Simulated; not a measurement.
# Charge states of Br_i in LiBr

A Br interstitial, placed in a void with 8 neighbours (Br_i) in LiBr (Fm3̄m), in a supercell of 54 atoms. The energies are PBEsol results of an electronic-structure code. Zero on the horizontal axis is the valence edge.

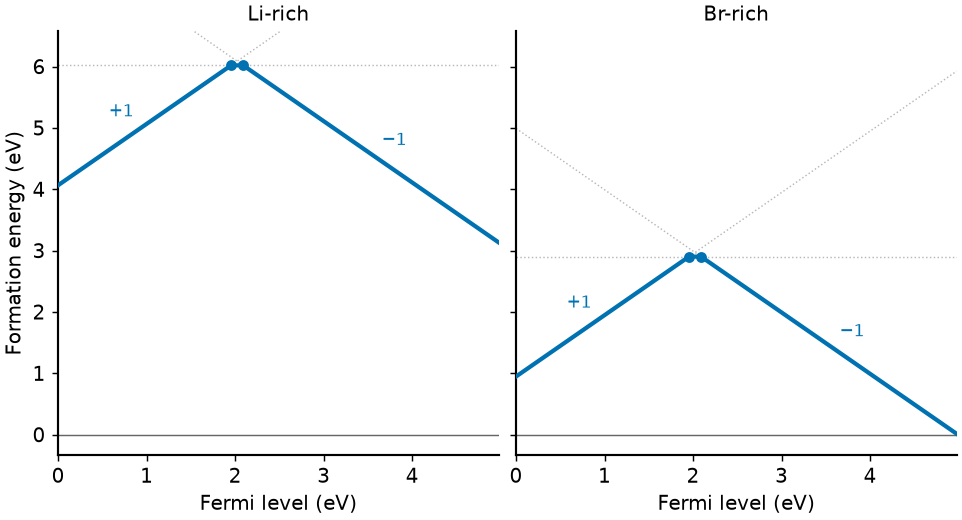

As the Fermi level rises through the gap, the lowest state goes +1 → 0 → −1. The transition levels are ε(+1/0) = 1.95 eV and ε(0/−1) = 2.09 eV, counted from the valence edge. The range of 0 is narrower than the shift that the finite-size corrections give these levels, so it is uncertain. Going from Li-rich to Br-rich conditions lowers all formation energies by 3.12 eV and leaves the transition levels where they are. Dotted lines continue the other charge states. Compounds other than the host aren't considered in these limits. Charge states from +1 to −1 were run. Only this site was run; in some charge states another one may be lower. Charged states carry corrections for the periodic images and the potential's zero, of up to 0.42 eV. The gap of 4.98 eV is that of PBEsol, which is as a rule too small; with a hybrid functional levels can move by an eV or more too.

Unless a measurement is named, the values are calculated.

Wall times in the study that this comes from, which may hold more runs than are used here, all on 4 threads of Arm Neoverse N1, shared host:

| run | level | formula | atoms | charge | k-mesh | cutoff | runs | wall time |
| --- | --- | --- | --- | --- | --- | --- | --- | --- |
| relaxation of atoms | PBEsol | Li27Br28 | 55 | -1 | 1×1×1 | 420 eV | 1 | 1.7 min |
| relaxation of atoms | PBEsol, spin-polarised | Li27Br28 | 55 | 0 | 1×1×1 | 420 eV | 1 | 4.9 min |
| relaxation of atoms | PBEsol | Li27Br28 | 55 | +1 | 1×1×1 | 420 eV | 1 | 4.3 min |
| relaxation of atoms | PBEsol, spin-polarised | Li27Br28 | 55 | +1 | 1×1×1 | 420 eV | 1 | 7.5 min |
| SCF | PBEsol | LiBr | 54 | 0 | 1×1×1 | 420 eV | 1 | 13 s |
| SCF and bands | PBEsol | LiBr | 2 | 0 | 9×9×9 | 420 eV | 2 | 1.3 s each |
| SCF, from a saved state | PBEsol | Li27Br28 | 55 | -1 | 2×2×2 | 420 eV | 1 | 1.9 min |
| SCF, from a saved state | PBEsol, spin-polarised | Li27Br28 | 55 | 0 | 2×2×2 | 420 eV | 3 | 3.8 to 4.1 min each |
| SCF and fields at the nuclei, from a saved state | PBEsol, spin-polarised | Li27Br28 | 55 | 0 | 2×2×2 | 420 eV | 1 | 4.2 min |
| SCF, from a saved state | PBEsol | Li27Br28 | 55 | +1 | 2×2×2 | 420 eV | 1 | 1.8 min |
| SCF and fields at the nuclei, from a saved state | PBEsol, spin-polarised | Li27Br28 | 55 | +1 | 2×2×2 | 420 eV | 1 | 4.2 min |
| SCF | PBEsol | LiBr | 54 | 0 | 2×2×2 | 420 eV | 1 | 23 s |
| place-levels (post-processing) | PBEsol | Li27Br28 | 55 | 0 | – | – | 1 | 0.85 s |

Each time is that of one step. Some steps read the files of earlier runs, which need not all be listed here.
